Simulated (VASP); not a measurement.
## Single-point calculation, with input and output: CoO (part 1 of 2)

System: CoO (Fm-3m, 2 atoms in the cell).
Method: Kohn-Sham DFT of a periodic cell, PBE, VASP PAW PBE potentials, recommended, spin-polarised (VASP 6.6.1).

The structure derives from an entry of the Crystallography Open Database.

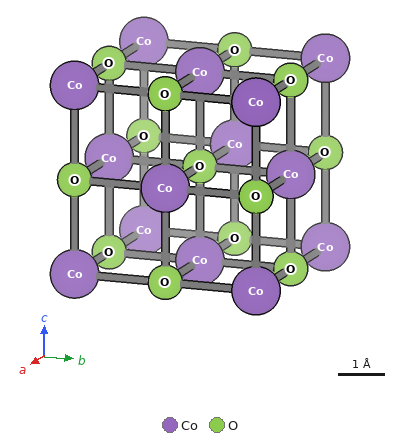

Figure 1. The structure as given in the input (ball-and-stick view of the cell 4 times as large as that of the calculation, set on its symmetry axes, seen slightly off an axis). An atom can appear more than once, as a periodic image. Near neighbours in the periodic cell (some may lie outside the picture): Co has 6 O at 2.13 Å; O has 6 Co at 2.13 Å.

## INCAR
```
PREC = Accurate ; ENCUT = 300
EDIFF = 1E-7 ; ISMEAR = 0
SIGMA = 0.02 ; LREAL = False
LASPH = True ; NELM = 120
ALGO = Normal ; ISIF = 2
LWAVE = False ; LCHARG = False
ISPIN = 2 ; MAGMOM = 3 0
LORBIT = 11 ; LMAXMIX = 4
GGA = PE ; NBANDS = 18
```

## KPOINTS
```
regular mesh
0
Gamma
  10 10 10
```

## POSCAR
```
CoO
1.0
    0.0000000000      2.1315000000      2.1315000000
    2.1315000000      0.0000000000      2.1315000000
    2.1315000000      2.1315000000      0.0000000000
Co O
1 1
Direct
    0.0000000000      0.0000000000      0.0000000000
    0.5000000000      0.5000000000      0.5000000000
```

Run on 1 thread of Intel Xeon (Sapphire Rapids), 288 GiB of memory available, shared host.

Launch command:
```bash
cat potpaw_PBE.64/Co/POTCAR potpaw_PBE.64/O/POTCAR > POTCAR
mpirun -np 1 vasp_std > vasp.out
```

## OSZICAR
```
N       E                     dE             d eps       ncg     rms          rms(c)
DAV:   1     0.469377321695E+02    0.46938E+02   -0.50343E+03  3680   0.644E+02
DAV:   2    -0.134414088645E+02   -0.60379E+02   -0.53165E+02  3610   0.163E+02
DAV:   3    -0.155588899015E+02   -0.21175E+01   -0.20857E+01  3912   0.336E+01
DAV:   4    -0.155757349895E+02   -0.16845E-01   -0.16835E-01  4134   0.280E+00
DAV:   5    -0.155761056461E+02   -0.37066E-03   -0.37061E-03  4002   0.408E-01    0.145E+01
DAV:   6    -0.143922146903E+02    0.11839E+01   -0.14491E+01  4224   0.546E+01    0.183E+01
DAV:   7    -0.132970686810E+02    0.10951E+01   -0.58689E+00  4050   0.415E+01    0.807E+00
DAV:   8    -0.132311743144E+02    0.65894E-01   -0.28827E-01  4682   0.727E+00    0.433E+00
DAV:   9    -0.132013695105E+02    0.29805E-01   -0.21718E-01  4814   0.779E+00    0.249E+00
DAV:  10    -0.132061312446E+02   -0.47617E-02   -0.31263E-02  4398   0.263E+00    0.128E+00
DAV:  11    -0.132008423629E+02    0.52889E-02   -0.44263E-02  4732   0.338E+00    0.363E-01
DAV:  12    -0.132006972933E+02    0.14507E-03   -0.36650E-03  4228   0.597E-01    0.840E-02
DAV:  13    -0.132007014927E+02   -0.41994E-05   -0.17415E-04  3770   0.984E-02    0.992E-02
DAV:  14    -0.132006692746E+02    0.32218E-04   -0.48192E-05  4892   0.815E-02    0.375E-02
DAV:  15    -0.132006703263E+02   -0.10518E-05   -0.18483E-05  4904   0.707E-02    0.497E-03
DAV:  16    -0.132006709604E+02   -0.63407E-06   -0.34822E-06  4318   0.174E-02    0.563E-03
DAV:  17    -0.132006708389E+02    0.12143E-06   -0.15954E-07  2994   0.550E-03    0.273E-03
DAV:  18    -0.132006707410E+02    0.97942E-07   -0.77241E-08  1898   0.249E-03
   1 F= -.13200671E+02 E0= -.13200221E+02  d E =-.900233E-03  mag=     2.9317
```

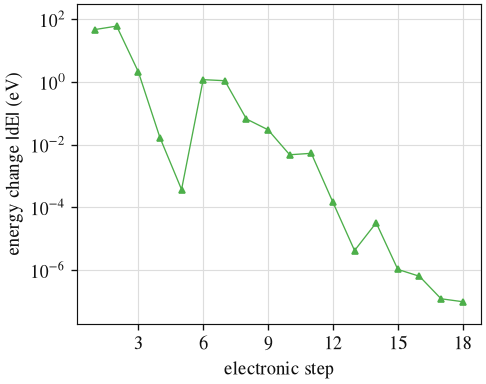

Figure 2. Convergence of the self-consistent field: energy change |dE| against the electronic step. It takes 18 electronic steps. The density is held fixed in the first few steps, and dE rises again when its update begins.

## Parts of OUTCAR
```
PREC = Accurate
   ENCUT = 300
   EDIFF = 1E-7
   ISMEAR = 0
   LREAL = False
   LASPH = True
   NELM = 120
   ISIF = 2
   ISPIN = 2
   LORBIT = 11
   GGA = PE

 ion  position               nearest neighbor table
   1  0.000  0.000  0.000-   2 2.13   2 2.13   2 2.13   2 2.13   2 2.13   2 2.13
   2  0.500  0.500  0.500-   1 2.13   1 2.13   1 2.13   1 2.13   1 2.13   1 2.13

  LATTYP: Found a face centered cubic cell.
 ALAT       =     4.2630000000

  Lattice vectors:

 A1 = (   0.0000000000,   2.1315000000,   2.1315000000)
 A2 = (   2.1315000000,   0.0000000000,   2.1315000000)
 A3 = (   2.1315000000,   2.1315000000,   0.0000000000)

Analysis of symmetry for initial positions (statically):
=====================================================================
 Subroutine PRICEL returns:
 Original cell was already a primitive cell.

 Routine SETGRP: Setting up the symmetry group for a
 face centered cubic supercell.

 Subroutine GETGRP returns: Found 48 space group operations
 (whereof 48 operations were pure point group operations)
 out of a pool of 48 trial point group operations.

The static configuration has the point symmetry O_h .

Analysis of symmetry for dynamics (positions and initial velocities):
=====================================================================
 Subroutine PRICEL returns:
 Original cell was already a primitive cell.

 Routine SETGRP: Setting up the symmetry group for a
 face centered cubic supercell.

 Subroutine GETGRP returns: Found 48 space group operations
 (whereof 48 operations were pure point group operations)
 out of a pool of 48 trial point group operations.

The dynamic configuration has the point symmetry O_h .

Analysis of structural, dynamic, and magnetic symmetry:
=====================================================================
 Subroutine PRICEL returns:
 Original cell was already a primitive cell.

 Routine SETGRP: Setting up the symmetry group for a
 face centered cubic supercell.

 Subroutine GETGRP returns: Found 48 space group operations
 (whereof 48 operations were pure point group operations)
 out of a pool of 48 trial point group operations.

The overall configuration has the point symmetry O_h .

 Subroutine INISYM returns: Found 48 space group operations
 (whereof 48 operations are pure point group operations),
 and found     1 'primitive' translations

----------------------------------------------------------------------------------------

                                     Primitive cell

  volume of cell :      19.3681

  direct lattice vectors                    reciprocal lattice vectors
     0.000000000  2.131500000  2.131500000    -0.234576589  0.234576589  0.234576589
     2.131500000  0.000000000  2.131500000     0.234576589 -0.234576589  0.234576589
     2.131500000  2.131500000  0.000000000     0.234576589  0.234576589 -0.234576589

  length of vectors
     3.014396208  3.014396208  3.014396208     0.406298571  0.406298571  0.406298571

  position of ions in fractional coordinates (direct lattice)
     0.000000000  0.000000000  0.000000000
     0.500000000  0.500000000  0.500000000

  ion indices of the primitive-cell ions
   primitive index   ion index
                 1           1
                 2           2

----------------------------------------------------------------------------------------

 KPOINTS: regular mesh

Automatic generation of k-mesh.
 Grid dimensions read from file:
 generate k-points for:   10   10   10

 Generating k-lattice:

  Cartesian coordinates                     Fractional coordinates (reciprocal lattice)
    -0.023457659  0.023457659  0.023457659     0.100000000  0.000000000  0.000000000
     0.023457659 -0.023457659  0.023457659     0.000000000  0.100000000  0.000000000
     0.023457659  0.023457659 -0.023457659     0.000000000  0.000000000  0.100000000

  Length of vectors
     0.040629857  0.040629857  0.040629857

  Shift w.r.t. Gamma in fractional coordinates (k-lattice)
     0.000000000  0.000000000  0.000000000

 Subroutine IBZKPT returns following result:
 ===========================================

 Found     47 irreducible k-points:

 Following reciprocal coordinates:
            Coordinates               Weight
  0.000000  0.000000  0.000000      1.000000
  0.100000  0.000000  0.000000      8.000000
  0.200000  0.000000  0.000000      8.000000
  0.300000  0.000000  0.000000      8.000000
  0.400000  0.000000  0.000000      8.000000
  0.500000  0.000000  0.000000      4.000000
  0.100000  0.100000  0.000000      6.000000
  0.200000  0.100000  0.000000     24.000000
  0.300000  0.100000  0.000000     24.000000
  0.400000  0.100000  0.000000     24.000000
  0.500000  0.100000  0.000000     24.000000
 -0.400000  0.100000  0.000000     24.000000
 -0.300000  0.100000  0.000000     24.000000
 -0.200000  0.100000  0.000000     24.000000
 -0.100000  0.100000  0.000000     12.000000
  0.200000  0.200000  0.000000      6.000000
  0.300000  0.200000  0.000000     24.000000
  0.400000  0.200000  0.000000     24.000000
  0.500000  0.200000  0.000000     24.000000
 -0.400000  0.200000  0.000000     24.000000
 -0.300000  0.200000  0.000000     24.000000
 -0.200000  0.200000  0.000000     12.000000
  0.300000  0.300000  0.000000      6.000000
  0.400000  0.300000  0.000000     24.000000
 [... further k-points ...]
   k-points           NKPTS =     47   k-points in BZ     NKDIM =     47   number of bands    NBANDS=     18
   number of dos      NEDOS =    301   number of ions     NIONS =      2
   total plane-waves  NPLWV =   5832
   dimension x,y,z NGX =    18 NGY =   18 NGZ =   18
   dimension x,y,z NGXF=    36 NGYF=   36 NGZF=   36
   ions per type =               1   1
   NGX,Y,Z   is equivalent  to a cutoff of   9.93,  9.93,  9.93 a.u.
   NGXF,Y,Z  is equivalent  to a cutoff of  19.85, 19.85, 19.85 a.u.
 SYSTEM =  unknown system
   PREC   = accura    normal or accurate (medium, high low for compatibility)
   ISTART =      0    job   : 0-new  1-cont  2-samecut
   ICHARG =      2    charge: 1-file 2-atom 10-const
   ISPIN  =      2    spin polarized calculation?
   LNONCOLLINEAR =      F non collinear calculations
   LSORBIT =      F    spin-orbit coupling
   LASPH  =      T    aspherical Exc in radial PAW
   ENCUT  =  300.0 eV  22.05 Ry    4.70 a.u.   4.26  4.26  4.26*2*pi/ulx,y,z
   NELM   =    120;   NELMIN=  2; NELMDL= -5     # of ELM steps
   EDIFF  = 0.1E-06   stopping-criterion for ELM
   LREAL  =      F    real-space projection
   EDIFFG = 0.1E-05   stopping-criterion for IOM
   NSW    =      0    number of steps for IOM
   IBRION =     -1    ionic relax: 0-MD 1-quasi-New 2-CG
   NFREE  =      0    steps in history (QN), initial steepest desc. (CG)
   ISIF   =      2    stress and relaxation
   ISYM   =      2    0-nonsym 1-usesym 2-fastsym
   POTIM  = 0.5000    time-step for ionic-motion
   TEBEG  =    0.0;   TEEND  =   0.0 temperature during run
   PSTRESS=    0.0 pullay stress
   NELECT =      15.0000    total number of electrons
   NUPDOWN=      -1.0000    fix difference up-down
   EMIN   =  10.00;   EMAX   =-10.00  energy-range for DOS
   EFERMI =   0.00;   METHOD = LEGACY
   ISMEAR =     0;   SIGMA  =   0.02  broadening in eV -4-tet -1-fermi 0-gaus
   EFERMI_NEDOS =   21; number of points for ismear=-14 and -15
   IALGO  =     38    algorithm
   IMIX   =      4    mixing-type and parameters
     AMIX     =   0.40;   BMIX     =  1.00
     AMIX_MAG =   1.60;   BMIX_MAG =  1.00
  volume/ion in A,a.u.               =       9.68        65.35
  Fermi-wavevector in a.u.,A,eV,Ry     =   1.503407  2.841027 30.752334  2.260233
  Thomas-Fermi vector in A             =   2.614521
   LORBIT       =     11    0 simple, 1 ext, 2 COOP (PROOUT), +10 PAW based schemes
   GGA     = PE    functional components
   LHFCALC =     F    Hartree Fock is set to
   AEXX    =    0.0000 exact exchange contribution
   IVDW    =     0    specifies the selected vdW correction
   LEPSILON=     F    determine dielectric tensor
   LRPA    =     F    only Hartree local field effects (RPA)
 spin polarized calculation
 Gauss-broadening in eV      SIGMA  =   0.02
  energy-cutoff  :      300.00
  volume of cell :       19.37
 maximum number of plane-waves:       259
 NGX is ok and might be reduce to    18
   NGX =  9   NGY =  9   NGZ =  9

 number of electron      15.0000024 magnetization       2.9317432

 Free energy of the ion-electron system (eV)
  ---------------------------------------------------
  ext. energy  EPLUGINS =         0.00000000
  ---------------------------------------------------
  free energy    TOTEN  =       -13.20067074 eV

  energy without entropy =      -13.19977051  energy(sigma->0) =      -13.20022062

 E-fermi :   7.8740     XC(G=0): -12.3979     alpha+bet :-13.7974

 val. band max:        7.8691309142   @ k =  -0.4000   0.4000   0.1000
 cond. band min:       7.8783087505   @ k =   0.4000   0.1000   0.0000
 fundamental gap:      0.0091778363
 Fermi energy:         7.8739978602

 spin component 1
```

Run time: the PBE single point behind this (2 atoms in its input) took 23 s on one MPI rank of Intel Xeon Platinum 8488C (Sapphire Rapids). The machine was shared with other jobs, which can slow a run.
